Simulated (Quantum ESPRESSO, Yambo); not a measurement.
## AlAs (F-43m): G0W0 in Yambo against the bands

How does the gap of AlAs (F-43m) converge in the bands?

Program: Yambo 5.3.0. Level of theory: PBE and many-body steps on it, plane waves. Results are calculated unless marked as measured.

## 1. The structure

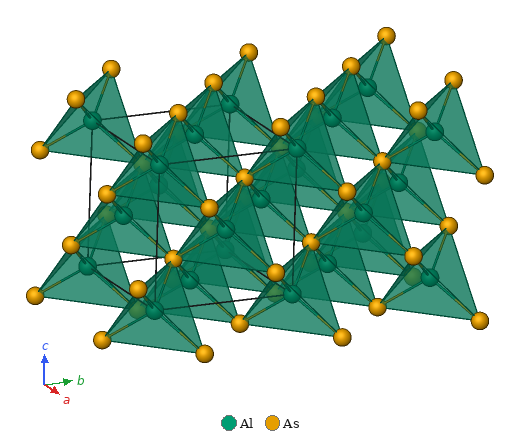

The starting structure, seen slightly off an axis (aluminium teal, arsenic orange). 1×2×1 cells are drawn. This picture shows the conventional cell, with its axes. Some periodic images of atoms are drawn too.

Structure file:

```
Al As
1.0
     0.00000    2.83040    2.83040
     2.83040    0.00000    2.83040
     2.83040    2.83040    0.00000
Al As
1 1
Cartesian
  0.0000 0.0000 0.0000
  1.4152 1.4152 1.4152
```

The cell and positions come from the Crystallography Open Database and are kept as given unless a step says otherwise.

## 2. 44 bands

This step: Yambo 5.3.0; G0W0 on PBE, plane waves, norm-conserving pseudopotentials.

Now the one-shot GW correction: screening in the RPA, then the self-energy of the levels asked for.

Contents of gw1.in:

```
HF_and_locXC
gw0
dyson
ppa
em1d
rim_cut
RandQpts= 1000000
RandGvec= 1 RL
EXXRLvcs= 100 Ry
VXCRLvcs= 400 Ry
Chimod= "HARTREE"
% BndsRnXp
 1 | 44 |
%
NGsBlkXp= 15.5 Ry
% LongDrXp
 1 | 1 | 1 |
%
% GbndRnge
 1 | 44 |
%
DysSolver= "n"
ExtendOut
PPAPntXp= 27.21138 eV
% QPkrange
 1 | 1 | 12 | 15 |
 7 | 7 | 12 | 15 |
%
```

On the command line:

```console
OMP_NUM_THREADS=1 mpirun -n 4 yambo -F gw1.in -J gw1 -C gw1 > gw1.log
```

Log:

```text
 Yambo, version 5.3.0

 [02] CORE Variables Setup
 =========================

  [... cell, symmetries and grids as in the set-up ...]

  [02.05] Energies & Occupations
  ==============================

  [X] === General ===
  [X] Electronic Temperature                        :  0.000000  0.000000 [eV K]
  [X] Bosonic    Temperature                        :  0.000000  0.000000 [eV K]
  [X] Finite Temperature mode                       : no
  [X] El. density                                   :  0.57332E+24 [cm-3]
  [X] Fermi Level                                   :  6.999082 [eV]

  [X] === Gaps and Widths ===
  [X] Conduction Band Min                           :  1.438227 [eV]
  [X] Valence Band Max                              :  0.000000 [eV]
  [X] Filled Bands                                  :  13
  [X] Empty Bands                                   :    14   548
  [X] Direct Gap                                    :  2.050208 [eV]
  [X] Direct Gap localized at k                     :  1
  [X] Indirect Gap                                  :  1.438227 [eV]
  [X] Indirect Gap between kpts                     :   1   7
  [X] Last valence band width                       :  2.822586 [eV]
  [X] 1st conduction band width                     :  2.893526 [eV]

 [03] Transferred momenta grid and indexing
 ==========================================

 IBZ Q-points                                      :   8
 BZ  Q-points                                      :   64

 K/Q-points units:
 rlu = crystal or reduced units; cc = cartesian coordinates; iku = interal k-units

 Q [1]          [rlu]:  0.000000  0.000000  0.000000
 Q [2]          [rlu]:  0.81056E-17  0.81056E-17  0.25000
 Q [3]          [rlu]: -0.16211E-16 -0.16211E-16 -0.50000
 Q [4]          [rlu]: -0.97223E-17  0.25000      0.25000
 Q [5]          [rlu]:  0.15221E-16  0.25000      0.50000
 Q [6]          [rlu]: -0.71722E-16  0.25000     -0.25000
 Q [7]          [rlu]:  0.19445E-16 -0.50000     -0.50000
 Q [8]          [rlu]:  0.250000 -0.500000 -0.250000

 [04] Coloumb potential Random Integration (RIM)
 ===============================================

  [04.01] RIM initialization
  ==========================

  * Diagonal components only detected *

  8 x (sBL volume)        :  0.101316 [a.u.]
  sBZ random points       :  1000000
  Points outside the sBZ  :   7968281
  RL volume               :  0.810531 [a.u.]
  Integrated volume       :  0.813757 [a.u.]

  [04.02] RIM integrals
  =====================

  Gamma point sphere radius             :  0.084562 [a.u.]
  Points outside the sphere             :   800476
  [Int_sBZ(q=0) 1/q^2]*(Vol_sBZ)^(-1/3) =:  7.776341
                                 should be <:  7.795600

  Summary of Coulomb integrals for non-metallic bands |Q|[au] RIM/Bare

  Q [1] 0.100000E-4 0.997530 * Q [2] 0.254334 1.068862
  Q [4] 0.293679 1.067204 * Q [6] 0.415325 1.029264
  Q [5] 0.487012 1.022872 * Q [3] 0.508667 1.020326
  Q [7] 0.587358 1.017560 * Q [8] 0.656687 1.014592

 [WARNING] [Xp] User bands 1-44 break level degeneracy

 [05] Dipoles
 ============

  [05.01] Setup: observables and procedures
  =========================================

 [06] Dynamic Dielectric Matrix (PPA)
 ====================================

 [WR./gw1//ndb.pp]---------------------------------------------------------------
  Brillouin Zone Q/K grids (IBZ/BZ)                :    8   64    8   64
  RL vectors                                       :   6183 [WF]
  Coulomb cutoff potential                         : none
  Electronic Temperature                           :  0.000000 [K]
  Bosonic    Temperature                           :  0.000000 [K]
  PPA    diel. fun.  energies                      : Perdew, Burke & Ernzerhof(X)+Perdew, Burke & Ernzerhof(C)
  wavefunctions                                    : Perdew, Burke & Ernzerhof(X)+Perdew, Burke & Ernzerhof(C)
  Global Gauge                                     : length
  X matrix size                                    :   339
  X band range                                     :    1   44
  X e/h energy range                               : -1.000000 -1.000000 [eV]
  X Time ordering                                  : R
  X Hxc Kernel                                     : HARTREE
  X Drude frequency                                :  0.000000  0.000000
  X poles                                          :  100.0000 [o/o]
  RL vectors in the sum                            :   6183
  [r,Vnl] included                                 : yes
  Field direction                                  :  0.577350E-5  0.577350E-5  0.577350E-5
  BZ energy Double Grid                            : no
  BZ energy DbGd points                            : 0
  BZ Q point size factor                           : -1.000000
  X Optical Averaged directions                    : none

 [07] Local Exchange-Correlation + Non-Local Fock
 ================================================

 [VXC] Plane waves :   41151
 [EXS] Plane waves :   5161

 QP @ state[ 1 ] K range:  1  1
 QP @ state[ 1 ] b range:  12  15
 QP @ state[ 2 ] K range:   7   7
 QP @ state[ 2 ] b range:  12  15

 [xc] Functional : Perdew, Burke & Ernzerhof(X)+Perdew, Burke & Ernzerhof(C)
 [xc] LIBXC used to calculate xc functional
  PP Number of Atomic Species                      :  2
  NLCC RL compoments                               :   41151
  PP Number of Atomic Species                      :  2
  NLCC RL compoments                               :   41151

 [xc] E_xc :  -24.76065 [Ha]
      E_xc :  -49.52129 [Ry]

  Local XC kind (lXC) : Perdew, Burke & Ernzerhof(X)+Perdew, Burke & Ernzerhof(C)
  Non-Local XC kind (nlXC) : Hartree-Fock

  Corrections @ K [1] :  [eV]
 <12|nlXC|12> = -14.93166  0.16762E-16 <12|lXC|12> = -13.05898  0.000000
 <13|nlXC|13> = -14.93172  0.63784E-17 <13|lXC|13> = -13.05898  0.11801E-15
 <14|nlXC|14> = -7.748134 -0.10687E-16 <14|lXC|14> = -11.86046 -0.37763E-15
 <15|nlXC|15> = -5.132466 -0.26406E-17 <15|lXC|15> = -9.566490  0.000000

  Corrections @ K [7] :  [eV]
 <12|nlXC|12> = -14.37584  0.30896E-17 <12|lXC|12> = -11.61168 -0.47204E-16
 <13|nlXC|13> = -14.37572  0.16727E-17 <13|lXC|13> = -11.61168  0.94408E-16
 <14|nlXC|14> = -4.804412 -0.14882E-17 <14|lXC|14> = -8.425286  0.70806E-16
 <15|nlXC|15> = -5.313114  0.23678E-17 <15|lXC|15> = -9.143182  0.47204E-16

 [08] Dyson equation: Newton solver
 ==================================

  [08.01] G0W0 (W PPA)
  ====================

  [  GW  ] Bands range     :    1   44
  [GW/PPA] G damping       :  0.100000 [eV]

  QP @ state[ 1 ] K range:  1  1
  QP @ state[ 1 ] b range:  12  15
  QP @ state[ 2 ] K range:   7   7
  QP @ state[ 2 ] b range:  12  15

   Sc/G bands                                       :    1   44
   Sc/G damping                                     :  0.100000 ev
   Sc bands terminator                              : no
   Sx RL components                                 :   5161

   QP @ state[ 1 ] K range                          :  1  1
   QP @ state[ 1 ] b range                          :  12  15
   QP @ state[ 2 ] K range                          :   7   7
   QP @ state[ 2 ] b range                          :  12  15
   GF energies kind                                 : Perdew, Burke & Ernzerhof(X)+Perdew, Burke & Ernzerhof(C)
   GF WF`s kind                                     : Perdew, Burke & Ernzerhof(X)+Perdew, Burke & Ernzerhof(C)
   Xs energies kind                                 : Perdew, Burke & Ernzerhof(X)+Perdew, Burke & Ernzerhof(C)
   Xs WF`s kind                                     : Perdew, Burke & Ernzerhof(X)+Perdew, Burke & Ernzerhof(C)

 [11] Game Over & Game summary
```

It took 90 s on 4 MPI ranks of Arm Neoverse N1, shared host; peak memory 1.8 GiB.

This step gave:

```yaml
g0w0_gap_on_the_points_computed: 1.777 eV
starting_gap_on_the_mesh: 1.438 eV
k_of_the_valence_top: 0, 0, 0
k_of_the_conduction_bottom: 0, -0.5, -0.5
least_direct_g0w0_gap_on_the_computed_points: 2.769 eV
z_at_the_valence_top: 0.7899
z_at_the_conduction_bottom: 0.8050
```

The gap on the mesh goes from 1.44 eV to 1.78 eV, a correction of +0.34 eV.

## 3. 79 bands

gw2.in, as its differences from gw1.in of step 2:

```diff
@@ -12,3 +12,3 @@
 % BndsRnXp
- 1 | 44 |
+ 1 | 79 |
 %
@@ -19,3 +19,3 @@
 % GbndRnge
- 1 | 44 |
+ 1 | 79 |
 %
```

On the command line:

```console
OMP_NUM_THREADS=1 mpirun -n 4 yambo -F gw2.in -J gw2 -C gw2 > gw2.log
```

Log:

```text
 Yambo, version 5.3.0

 [02] CORE Variables Setup
 =========================

  [... cell, symmetries and grids as in the set-up ...]

  [02.05] Energies & Occupations
  ==============================

  [X] === General ===
  [X] Electronic Temperature                        :  0.000000  0.000000 [eV K]
  [X] Bosonic    Temperature                        :  0.000000  0.000000 [eV K]
  [X] Finite Temperature mode                       : no
  [X] El. density                                   :  0.57332E+24 [cm-3]
  [X] Fermi Level                                   :  6.999082 [eV]

  [X] === Gaps and Widths ===
  [X] Conduction Band Min                           :  1.438227 [eV]
  [X] Valence Band Max                              :  0.000000 [eV]
  [X] Filled Bands                                  :  13
  [X] Empty Bands                                   :    14   548
  [X] Direct Gap                                    :  2.050208 [eV]
  [X] Direct Gap localized at k                     :  1
  [X] Indirect Gap                                  :  1.438227 [eV]
  [X] Indirect Gap between kpts                     :   1   7
  [X] Last valence band width                       :  2.822586 [eV]
  [X] 1st conduction band width                     :  2.893526 [eV]

 [03] Transferred momenta grid and indexing
 ==========================================

 IBZ Q-points                                      :   8
 BZ  Q-points                                      :   64

 K/Q-points units:
 rlu = crystal or reduced units; cc = cartesian coordinates; iku = interal k-units

 Q [1]          [rlu]:  0.000000  0.000000  0.000000
 Q [2]          [rlu]:  0.81056E-17  0.81056E-17  0.25000
 Q [3]          [rlu]: -0.16211E-16 -0.16211E-16 -0.50000
[...]
NLCC RL compoments                               :   41151
  PP Number of Atomic Species                      :  2
  NLCC RL compoments                               :   41151

 [xc] E_xc :  -24.76065 [Ha]
      E_xc :  -49.52129 [Ry]

  Local XC kind (lXC) : Perdew, Burke & Ernzerhof(X)+Perdew, Burke & Ernzerhof(C)
  Non-Local XC kind (nlXC) : Hartree-Fock

  Corrections @ K [1] :  [eV]
 <12|nlXC|12> = -14.93166  0.16762E-16 <12|lXC|12> = -13.05898  0.000000
 <13|nlXC|13> = -14.93172  0.63784E-17 <13|lXC|13> = -13.05898  0.11801E-15
 <14|nlXC|14> = -7.748134 -0.10687E-16 <14|lXC|14> = -11.86046 -0.37763E-15
[...]
Corrections @ K [7] :  [eV]
[...]
<14|nlXC|14> = -4.804412 -0.14882E-17 <14|lXC|14> = -8.425286  0.70806E-16
 <15|nlXC|15> = -5.313114  0.23678E-17 <15|lXC|15> = -9.143182  0.47204E-16

 [08] Dyson equation: Newton solver
 ==================================

  [08.01] G0W0 (W PPA)
  ====================

  [  GW  ] Bands range     :    1   79
  [GW/PPA] G damping       :  0.100000 [eV]

  QP @ state[ 1 ] K range:  1  1
  QP @ state[ 1 ] b range:  12  15
  QP @ state[ 2 ] K range:   7   7
  QP @ state[ 2 ] b range:  12  15

   Sc/G bands                                       :    1   79
   Sc/G damping                                     :  0.100000 ev
   Sc bands terminator                              : no
   Sx RL components                                 :   5161

   QP @ state[ 1 ] K range                          :  1  1
   QP @ state[ 1 ] b range                          :  12  15
   QP @ state[ 2 ] K range                          :   7   7
   QP @ state[ 2 ] b range                          :  12  15
   GF energies kind                                 : Perdew, Burke & Ernzerhof(X)+Perdew, Burke & Ernzerhof(C)
   GF WF`s kind                                     : Perdew, Burke & Ernzerhof(X)+Perdew, Burke & Ernzerhof(C)
   Xs energies kind                                 : Perdew, Burke & Ernzerhof(X)+Perdew, Burke & Ernzerhof(C)
   Xs WF`s kind                                     : Perdew, Burke & Ernzerhof(X)+Perdew, Burke & Ernzerhof(C)

 [11] Game Over & Game summary
```

The job ended after 2.7 min (4 MPI ranks; peak memory 1.8 GiB).

This step gave:

```
G0W0 gap on the points computed              : 1.892 eV
starting gap on the mesh                     : 1.438 eV
k of the valence top                         : 0, 0, 0
k of the conduction bottom                   : 0, -0.5, -0.5
least direct G0W0 gap on the computed points : 2.805 eV
Z at the valence top                         : 0.7878
Z at the conduction bottom                   : 0.8042
```

Against the run before, the gap moves by +0.116 eV.

## 4. 148 bands

gw3.in, as its differences from gw2.in of step 3:

```diff
@@ -12,3 +12,3 @@
 % BndsRnXp
- 1 | 79 |
+ 1 | 148 |
 %
@@ -19,3 +19,3 @@
 % GbndRnge
- 1 | 79 |
+ 1 | 148 |
 %
```

On the command line:

```console
OMP_NUM_THREADS=1 mpirun -n 4 yambo -F gw3.in -J gw3 -C gw3 > gw3.log
```

Log:

```text
 Yambo, version 5.3.0

 [02] CORE Variables Setup
 =========================

  [... cell, symmetries and grids as in the set-up ...]

  [02.05] Energies & Occupations
  ==============================

  [X] === General ===
  [X] Electronic Temperature                        :  0.000000  0.000000 [eV K]
  [X] Bosonic    Temperature                        :  0.000000  0.000000 [eV K]
  [X] Finite Temperature mode                       : no
  [X] El. density                                   :  0.57332E+24 [cm-3]
[...]
QP @ state[ 1 ] b range                          :  12  15
   QP @ state[ 2 ] K range                          :   7   7
   QP @ state[ 2 ] b range                          :  12  15
   GF energies kind                                 : Perdew, Burke & Ernzerhof(X)+Perdew, Burke & Ernzerhof(C)
   GF WF`s kind                                     : Perdew, Burke & Ernzerhof(X)+Perdew, Burke & Ernzerhof(C)
   Xs energies kind                                 : Perdew, Burke & Ernzerhof(X)+Perdew, Burke & Ernzerhof(C)
   Xs WF`s kind                                     : Perdew, Burke & Ernzerhof(X)+Perdew, Burke & Ernzerhof(C)

 [11] Game Over & Game summary
```

It took 5.1 min on 4 MPI ranks; peak memory 1.8 GiB.

Numbers from this step:

| Property | Result |
| --- | --- |
| G0W0 gap on the points computed | 1.994 eV |
| starting gap on the mesh | 1.438 eV |
| k of the valence top | 0, 0, 0 |
| k of the conduction bottom | 0, -0.5, -0.5 |
| least direct G0W0 gap on the computed points | 2.832 eV |

Against the run before, the gap moves by +0.101 eV.

(Continued in part 2 of 2.)

[Paths, hosts, dates, memory and timing lines, banners, echoed tables and standing remarks are left out of the program output.]

[Logs are printed without paths, hosts, clocks, repeated set-up lines and the standing remarks that a program may print on its own settings, such as how far it seeks lower states.]

[Runs of the session that timed out or met a known fault of the program may be left out.]

[Hosts, paths, dates, database ids (printed as entryN), source tags and the programs' standing remarks are cut or masked in the printed files.]

[This study's Quantum ESPRESSO runs used version 7.5.]
